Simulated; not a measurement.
**Formation energy and levels of the hydrogen interstitial H_i (antibonding, by P) in BP (F-43m)**

Charge states of H_i (antibonding, by P) in BP (F-43m), set against the band edges. Model: a cell of 54 host atoms with 1 H put in.

Program: an electronic-structure code. Level of theory: place-levels on r2SCAN runs: charge-transition levels and formation energies with image-charge correction and potential alignment at the atomic sites. Results are calculated unless marked as measured.

## 1. The structure

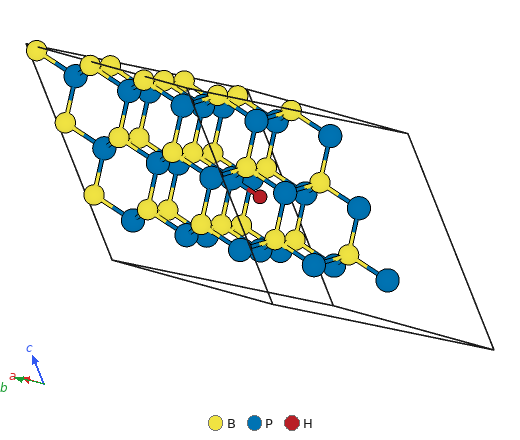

The cell as given, from a free direction (boron yellow, phosphorus blue, hydrogen red).

The cell holds 55 atoms: 27 B, 27 P and 1 H. Cell: a = 9.623 Å, b = 9.623 Å, c = 9.623 Å, α = 60.0°, β = 60.0°, γ = 60.0°. It derives from BP (space group F-43m). Nearest the centre at fractional (0.189, 0.523, 0.523): H55 at 0.00 Å, P10 at 1.43 Å, B17 at 2.01 Å, B29 at 2.01 Å, B33 at 2.01 Å, P46 at 2.20 Å, P4 at 2.20 Å, P8 at 2.20 Å.

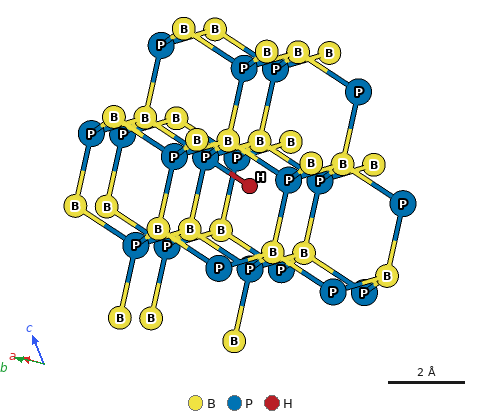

The atoms within 5 Å of the centre.

The host's dielectric constants go in as inputs: 9.31 for the electrons alone, 9.42 with the ions, computed on the host (DFPT, PBEsol, on the r2SCAN cell), and a cell off the functional's own equilibrium shifts the ionic part.

The cell's shortest repeat is 9.6 Å.

## 2. Charge states

A transition level is the Fermi level at which two charge states cost the same, so each charge needs its own total energy, at its own relaxed structure.

Random displacements of about 0.05 Å break the site symmetry at the start, so that the relaxation can reach a distorted minimum if there is one. Forces are taken on a 2×2×2 shifted mesh. The cell holds 1 electron more than the neutral one, with a uniform background that keeps it neutral on the whole.

The sampling was tested on the host first: at the k-points planned (1x1x1 shifted 0.25 0.25 0.25) its energy lies 0.152 eV an atom from the dense-mesh value, so the final energies take a denser sampling.

One state's input; the others differ in charge, spin, start and seed, and in occupations where the table says so.

Input file qm1.relax/input.yaml:

```yaml
crystal:
  lattice:
    - [0.0, 6.8048027, 6.8048027]
    - [6.8048027, 0.0, 6.8048027]
    - [6.8048027, 6.8048027, 0.0]
  atoms:
    - { symbol: B, position: [0.0, 0.0, 0.0] }
    - { symbol: P, position: [0.25, 0.25, 0.25] }
    - { symbol: B, position: [0.0, 0.0, 0.33333333] }
    - { symbol: P, position: [0.25, 0.25, 0.58333333] }
[... 1 atom line left out ...]
    - { symbol: P, position: [0.25, 0.25, 0.91666667] }
    - { symbol: B, position: [0.0, 0.33333333, 0.0] }
    - { symbol: P, position: [0.25, 0.58333333, 0.25] }
[... 1 atom line left out ...]
    - { symbol: P, position: [0.25, 0.58333333, 0.58333333] }
    - { symbol: B, position: [0.0, 0.33333333, 0.66666667] }
[... 2 atom lines left out ...]
    - { symbol: P, position: [0.25, 0.91666667, 0.25] }
    - { symbol: B, position: [0.0, 0.66666667, 0.33333333] }
[... 1 atom line left out ...]
    - { symbol: B, position: [0.0, 0.66666667, 0.66666667] }
[... 4 atom lines left out ...]
    - { symbol: P, position: [0.58333333, 0.25, 0.58333333] }
[... 3 atom lines left out ...]
    - { symbol: P, position: [0.58333333, 0.58333333, 0.25] }
    - { symbol: B, position: [0.33333333, 0.33333333, 0.33333333] }
[... 1 atom line left out ...]
    - { symbol: B, position: [0.33333333, 0.33333333, 0.66666667] }
[... 3 atom lines left out ...]
    - { symbol: B, position: [0.33333333, 0.66666667, 0.33333333] }
[... 1 atom line left out ...]
    - { symbol: B, position: [0.33333333, 0.66666667, 0.66666667] }
[... 10 atom lines left out ...]
    - { symbol: P, position: [0.91666667, 0.58333333, 0.58333333] }
[... 1 atom line left out ...]
    - { symbol: P, position: [0.91666667, 0.58333333, 0.91666667] }
[... 3 atom lines left out ...]
    - { symbol: P, position: [0.91666667, 0.91666667, 0.58333333] }
[... 2 atom lines left out ...]
    - { symbol: H, position: [0.189277, 0.522611, 0.522611] }
  host:
    repeats: [3, 3, 3]
    atoms:
      - { symbol: B, position: [0.0, 0.0, 0.0] }
      - { symbol: P, position: [0.75, 0.75, 0.75] }
total_charge: -1
basis:
  ecutwfc: 500
  xc_grid: 2
hamiltonian:
  xc: r2scan
kpoints:
  mp_grid: { grid: [2, 2, 2], shift: [0.5, 0.5, 0.5] }
scf:
  occupations: { method: fixed }
  max_iter: 60
output:
  forces: true
  charged_corrections:
    epsilon: 9.31
    static_epsilon: 9.42
    defect_position: [0.189277, 0.522611, 0.522611]
relax:
  f_tol: 0.02
  max_steps: 80
  random_displacement: { amplitude: 0.05, seed: 8336 }
checkpoint:
  write: "../qm1.relax.run"
  compress: false
  write_wavefunctions: true
  write_every: 100000
```

On the command line:

```bash
> dft run input.yaml --threads 4 --pin off --max-ram 7536MiB --backend cpu --events-out ev --progress --plain --runs-dir out
```

The run of this state that the levels use, under r2SCAN:

Input file qm1.point/input.yaml:

```yaml
crystal:
  checkpoint: "../qm1.relax.run"
  host: checkpoint
total_charge: -1
basis:
  ecutwfc: 500
  xc_grid: 2
hamiltonian:
  xc: r2scan
kpoints:
  mp_grid: { grid: [2, 2, 2], shift: [0.5, 0.5, 0.5] }
scf:
  occupations: { method: fixed }
  max_iter: 60
output:
  forces: true
  eigenvalues: true
  charged_corrections:
    epsilon: 9.31
    static_epsilon: 9.42
    defect_position: [0.189277, 0.522611, 0.522611]
  eigenstates: { localisation: true }
  populations: true
  band_densities: [{ bands: [v1, v1] }, { bands: [c1, c1] }]
  write_density: true
  write_potential: true
  volumetric_format: npy
checkpoint:
  read: "../qm1.relax.run"
  write: "../qm1.point.run"
  compress: false
  write_wavefunctions: false
  write_every: 100000
```

Relaxations under r2SCAN at a 2×2×2 shifted mesh; times on 4 threads of Arm Neoverse V1, shared host:

```csv
charge,moment (μB),occupations,outcome,steps,largest displacement against the far atoms (Å),time
−1,0,fixed,converged,6,0.54,2.6 min
0,1,fixed,converged,6,0.50,7.1 min
+1,0,fixed,converged,13,1.01,4.8 min
```

Single points under r2SCAN at a 2×2×2 shifted mesh; times on 4 threads of Arm Neoverse V1, shared host:

```csv
charge,moment (μB),occupations,outcome,time
−1,0,fixed,converged,28 s
0,1,fixed,converged,57 s
+1,0,fixed,converged,28 s
```

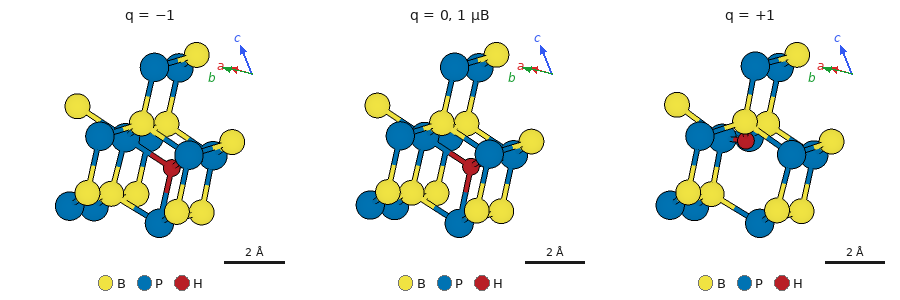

The structures near the centre after relaxation with r2SCAN, by charge.

Distances (Å) from H55 to the nearest atoms after relaxation with r2SCAN:

```csv
charge,moment (μB),1.,2.,3.,4.,5.,6.
−1,0,P 1.92,P 1.92,P 1.92,P 1.92,B 2.29,B 2.29
0,1,P 1.93,P 1.98,P 1.98,P 1.98,B 2.27,B 2.27
+1,0,B 1.28,P 1.48,P 2.12,B 2.43,B 2.49,P 2.67
```

## 3. place-levels, r2SCAN

A charged cell interacts with its images and the background, and its potential has another zero than the host's. place-levels removes the first by a point-charge model, screened by the static dielectric constant since the ions have relaxed around the charge, and the second by comparing potentials at atoms far from the defect.

The host is a run of the defect-free crystal in the same cutoffs, grids and k-points, so that basis and sampling errors cancel in part in the differences. The host is run in a cell of 2 atoms on a matching mesh. Its band edges are searched through the zone by a band path, so the gap is smaller than, or equal to, that on the mesh. Chemical potentials are energies per atom of H (H2 molecule), run with the same functional and cutoff.

Input file levels.point.yaml:

```yaml
host:
  run: host.point.run
states: [qm1.point.run, q0_M1.point.run, qp1.point.run]
geometry_from:
  qm1.point.run: qm1.relax.run
  q0_M1.point.run: q0_M1.relax.run
  qp1.point.run: qp1.relax.run
  host.point.run: host.relax.run
chemical_potentials:
  H:
    energy: -15.945667
    dataset: "<sha256 of the dataset>"
epsilon: 9.31
static_epsilon: 9.42
vertical:
  - { from: qm1.point.run, to: qm1.point_neutral.run }
  - { from: qp1.point.run, to: qp1.point_neutral.run }
```

On the command line:

```bash
> dft place-levels levels.point.yaml -- --threads 4 --pin off --max-ram 7536MiB
```

Numbers of over 12 decimals in the logs are rounded to 6 here.

The log of the run:

```text
[... repeated set-up lines and file paths are left out, and long positions are rounded to six places ...]
(+1/0) 0.898 eV above the valence edge, 0.511 eV under the conduction edge; not on the lower envelope
(0/-1) 0.690 eV above the valence edge, 0.719 eV under the conduction edge; not on the lower envelope
(+1/-1) 0.794 eV above the valence edge, 0.615 eV under the conduction edge: charges between them are lowest nowhere
formation energy of charge +1: +2.075 eV with the Fermi level at the valence edge
formation energy of charge 0: +2.973 eV with the Fermi level at the valence edge
formation energy of charge -1: +3.663 eV with the Fermi level at the valence edge
vertical -1 to 0: no energy, since no alignment is typed
  the change from vertical[0].from (qm1.point.run) to vertical[0].to (qm1.point_neutral.run): by its potential at epsilon 9.31 it stands at 0.208 0.542 0.542, with an rms radius of about 2.2 Å (1.2 1.2 1.2 Å across the planes of the cell's vectors); [...]
vertical +1 to 0: no energy, since no alignment is typed
  the change from vertical[1].from (qp1.point.run) to vertical[1].to (qp1.point_neutral.run): by its potential at epsilon 9.31 it stands at 0.286 0.604 0.603, with an rms radius of about 2.9 Å (2.4 1.2 1.2 Å across the planes of the cell's vectors); [...]
  edges by r2scan, gap 1.408 eV; the host is sampled to repeats of 19.25 Å
  the defect's cells are sampled to repeats of 19.25 Å, like sampling
  charge +1: -24773.6810 eV with its correction of +0.283 eV, at epsilon 9.42, aligned at sites: +0.0254 eV, mean over 15 atomic sites at or beyond 4.81 Å from the defect at [0.1893, 0.5226, 0.5226], with -0.001613 for the charge's moments and without [...]
  charge 0: +0.000 eV for its dipole among its images, +0.000 omitted
  charge -1: -24753.5945 eV with its correction of +0.210 eV, at epsilon 9.42, aligned at sites: +0.0475 eV, mean over 15 atomic sites at or beyond 4.81 Å from the defect at [0.1893, 0.5226, 0.5226], with +0.000000 for the charge's moments and without [...]
  of states[2] (qp1.point.run): it parts from the run at its places by a charge that spreads by about 2.4 Å along one vector (1.4 Å or more is wide), by its potential at epsilon 9.31, taken for that of held ions (one typed too small widens it), where the cell [...]
  of states[1] (q0_M1.point.run): stability_check_not_made
  of states[0] (qm1.point.run): its alignment with the host at atomic sites is doubtful: the mean over the far sites moves by +0.0536 eV from their farther parts to their nearer, more than 0.05 eV. [...]
  of vertical[0].to (qm1.point_neutral.run): stability_check_not_made
  of vertical[1].from (qp1.point.run): it parts from the run at its places by a charge that spreads by about 2.4 Å along one vector (1.4 Å or more is wide), by its potential at epsilon 9.31, taken for that of held ions (one typed too small widens it), where [...]
  of vertical[1].to (qp1.point_neutral.run): stability_check_not_made
```

The job ended after 0.33 s (4 threads of Arm Neoverse V1, shared host).

Under r2SCAN the gap is 1.41 eV, (+1/0) 0.90, (0/−1) 0.69 eV; the steps are inverted, so the lowest state changes at (+1/−1) 0.79 eV.

Levels between the charges placed, in eV above the valence top:

```csv
,gap (eV),(+1/0),(0/−1)
r2SCAN,1.41,0.90,0.69
```

Corrections by state:

```csv
charge,moment (μB),image terms and alignment (eV),band filling (eV),ε used,"over the lowest of its charge, as the program ranks them, band filling apart (eV)"
+1,0.0,0.283,-,9.42,0.000
0,1.0,0.000,-,-,0.000
−1,0.0,0.210,-,9.42,0.000
```

The charged structures listed were also run neutral, and place-levels reads from each pair, by the potential or the spins, how wide the charge is by which they differ; that can be the carrier of either run.

```csv
charge,rms radius (Å),spread where it is widest against the cell (Å),wide from (Å),reading
+1,2.9,2.38,1.36,wide
−1,2.2,1.24,1.36,narrow
```

The neutral runs of these pairs need not share the spin of the lowest neutral state, and very wide values only mean spread over the cell.

From the program's caveats on the states, each cut to its opening words:

- charge +1: it parts from the run at its places by a charge that spreads by about 2.4 Å along one vector (1.4 Å or more is wide), by its potential at epsilon 9.31, taken [...]
- charge 0 (1 μB): flagged: stability check not made
- charge −1: its alignment with the host at atomic sites is doubtful: the mean over the far sites moves by +0.0536 eV from their farther parts to their nearer, more than [...]

The host's formation energy from the elements is -0.485 eV per atom; it sets how far the chemical potentials can move.

Limit set by the element alone; other compounds of these elements are not counted. Chemical potentials from the elements' reference states: B 0.00 eV, P -0.97 eV, H 0.00 eV. Formation energy by charge state (B-rich; gap 1.41 eV):

```csv
charge,at valence top (eV),at conduction bottom (eV),correction included (eV)
+1,2.08,3.48,0.28
0,2.97,2.97,0.00
−1,3.66,2.25,0.21
```

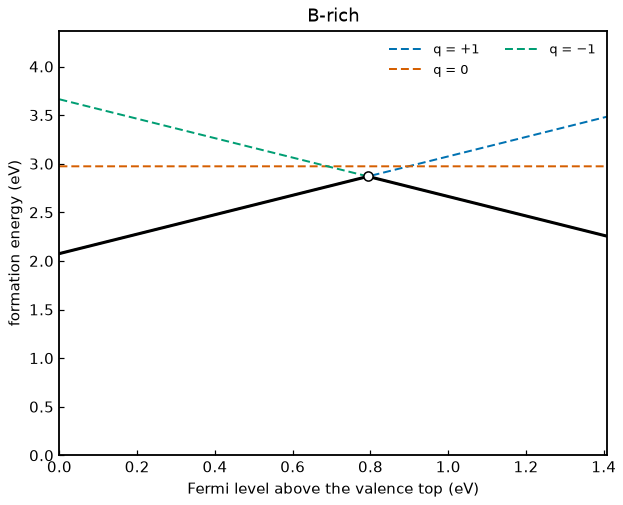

Formation energy against Fermi level; the thick line follows the lowest charge state and circles mark the transition levels.

Limit set by the element alone; other compounds of these elements are not counted. Chemical potentials from the elements' reference states: P 0.00 eV, B -0.97 eV, H 0.00 eV. Formation energy by charge state (P-rich; gap 1.41 eV):

```csv
charge,at valence top (eV),at conduction bottom (eV),correction included (eV)
+1,2.08,3.48,0.28
0,2.97,2.97,0.00
−1,3.66,2.25,0.21
```

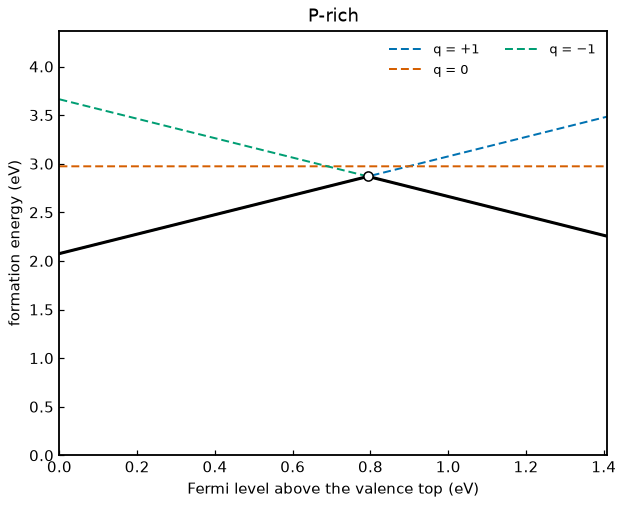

Formation energy against Fermi level; the thick line follows the lowest charge state and circles mark the transition levels.

## 4. Levels against the band edges, PBEsol

PBEsol on the same structure is run to see how far the result rests on the functional, though not on the errors that semilocal functionals share.

Input file qm1.pbesol/input.yaml:

```yaml
crystal:
  checkpoint: "../qm1.relax.run"
  host: checkpoint
total_charge: -1
basis:
  ecutwfc: 420
  xc_grid: 2
hamiltonian:
  xc: pbesol
kpoints:
  mp_grid: { grid: [2, 2, 2], shift: [0.5, 0.5, 0.5] }
scf:
  occupations: { method: fermi_dirac, width: 0.01 }
  max_iter: 60
output:
  forces: true
  eigenvalues: true
  charged_corrections:
    epsilon: 9.31
    static_epsilon: 9.42
    defect_position: [0.189277, 0.522611, 0.522611]
checkpoint:
  write: "../qm1.pbesol.run"
  compress: false
  write_wavefunctions: false
  write_every: 100000
```

Run time: 20 s. Hardware: 4 threads; peak memory 2.1 GiB; 77 s of CPU time.

Input file levels.pbesol.yaml:

```yaml
host:
  run: host.pbesol.run
states: [qm1.pbesol.run, q0_M1.pbesol.run, qp1.pbesol.run]
geometry_from:
  qm1.pbesol.run: qm1.relax.run
  q0_M1.pbesol.run: q0_M1.relax.run
  qp1.pbesol.run: qp1.relax.run
  host.pbesol.run: host.relax.run
chemical_potentials:
  H:
    energy: -15.609288
    dataset: "<sha256 of the dataset>"
```

On the command line:

```bash
> dft place-levels levels.pbesol.yaml -- --threads 4 --pin off --max-ram 7536MiB
```

The log of the run:

```text
[...]
formation energy of charge +1: +1.921 eV with the Fermi level at the valence edge
formation energy of charge 0: +2.548 eV with the Fermi level at the valence edge
formation energy of charge -1: +3.085 eV with the Fermi level at the valence edge
  edges by pbesol, gap 1.128 eV; the host is sampled to repeats of 19.25 Å
[... the lines on each state left out ...]
```

It took 0.2 s on 4 threads.

Under PBEsol the gap is 1.13 eV, (+1/0) 0.63, (0/−1) 0.54 eV; the steps are inverted, so the lowest state changes at (+1/−1) 0.58 eV; the stage before (r2SCAN) gave a gap of 1.41 eV and levels within 0.27 eV of these.

## 5. Another choice

A choice is tested by changing it alone.

levels.try0.yaml is levels.point.yaml with these lines changed:

```diff
-epsilon: 9.31
-static_epsilon: 9.42
+epsilon: 500.0
+static_epsilon: 500.0
```

On the command line:

```bash
> dft place-levels levels.try0.yaml -- --threads 4 --pin off --max-ram 7536MiB
```

The log of the run:

```text
[...]
formation energy of charge +1: +1.910 eV with the Fermi level at the valence edge
formation energy of charge 0: +2.973 eV with the Fermi level at the valence edge
formation energy of charge -1: +3.498 eV with the Fermi level at the valence edge
vertical -1 to 0: no energy, since no alignment is typed
vertical +1 to 0: no energy, since no alignment is typed
  edges by r2scan, gap 1.408 eV; the host is sampled to repeats of 19.25 Å
[... the lines on each state left out ...]
```

Elapsed: 0.33 s, on 4 threads of Arm Neoverse V1, shared host.

The change: a very large dielectric constant, which removes the point-charge term and changes the alignment.

Levels in eV above the valence top; the changed ones are not the defect's:

```csv
,gap (eV),(+1/0),(0/−1)
changed,1.41,1.06,0.52
as set up,1.41,0.90,0.69
```

The largest shift is 0.17 eV.

## 6. Cost and result

Levels between neighbouring charges, in eV above each run's own valence top:

```csv
,gap (eV),(+1/0),(0/−1),CPU time a state at this stage (restarts are quicker than cold starts)
"r2SCAN, 2×2×2 shifted mesh",1.41,0.90,0.69,2.5 min
"PBEsol on r2SCAN structures, 2×2×2 shifted mesh",1.13,0.63,0.54,2.1 min
```

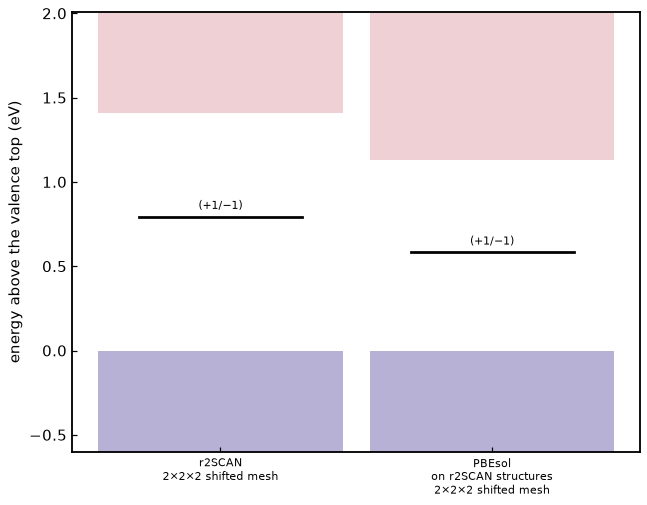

Levels between stable charges at each rung, each against its own band edges (shaded).

## 7. What came out

| Item | Value |
| --- | --- |
| gap of the host | 1.41 eV (r2SCAN) |
| level (plus 1/0) | 0.90 eV above the valence top, not a change between lowest states |
| level (0/minus 1) | 0.69 eV above the valence top, not a change between lowest states |
| level (plus 1/minus 1) | 0.79 eV above the valence top |
| lowest of the charges placed, just above the valence top (0.02 eV) | +1 |
| lowest of the charges placed, just below the conduction bottom (0.02 eV) | −1 |
| lowest formation energy at mid-gap of the charges run, B-rich | 2.78 eV |
| lowest formation energy at mid-gap of the charges run, P-rich | 2.78 eV |

What this shows: Of the charges placed (−1, 0 and +1), the lowest changes at 0.79 eV (+1/−1) above the valence top, in a gap of 1.41 eV. (+1/−1) passes over charge 0, which lies 0.10 eV above the two there; a lower structure or spin state of it, if missed, would change that. Charges above +1 and below −1 were not placed, so these runs say nothing of levels that involve them. States placed: +1 at 0 μB; 0 at 1 μB; −1 at 0 μB. Other spin states or structures, where not listed, weren't placed. At charge +1 the atom put in ends up to 1.0 Å from its starting place, so the name tells the start alone and the levels can join different sites. H is taken at its element; compounds, which aren't counted here, bound the chemical potentials and would shift these formation energies. The program doubts the alignment of potentials for at least one state, a sign that the cell is small. Keep in mind: r2SCAN makes the gap too small and tends to spread out bound carriers.

[Logs are printed without paths, hosts, clocks, repeated set-up lines and the standing remarks that a program may print on its own settings, such as how far it seeks lower states.]

[Hosts, paths, dates, database ids (printed as entryN), source tags and the programs' standing remarks are cut or masked in the printed files.]

[Where a table of states has a column of steps, it counts the stored structures, which are thinned; the runs took as many ionic steps or more.]

[A defect's name tells the site on which it was built; relaxed atoms can leave that site.]

[For some hosts the program warned that the k-mesh of the response run may be too coarse for force constants and the static dielectric constant; such warnings are not shown here.]
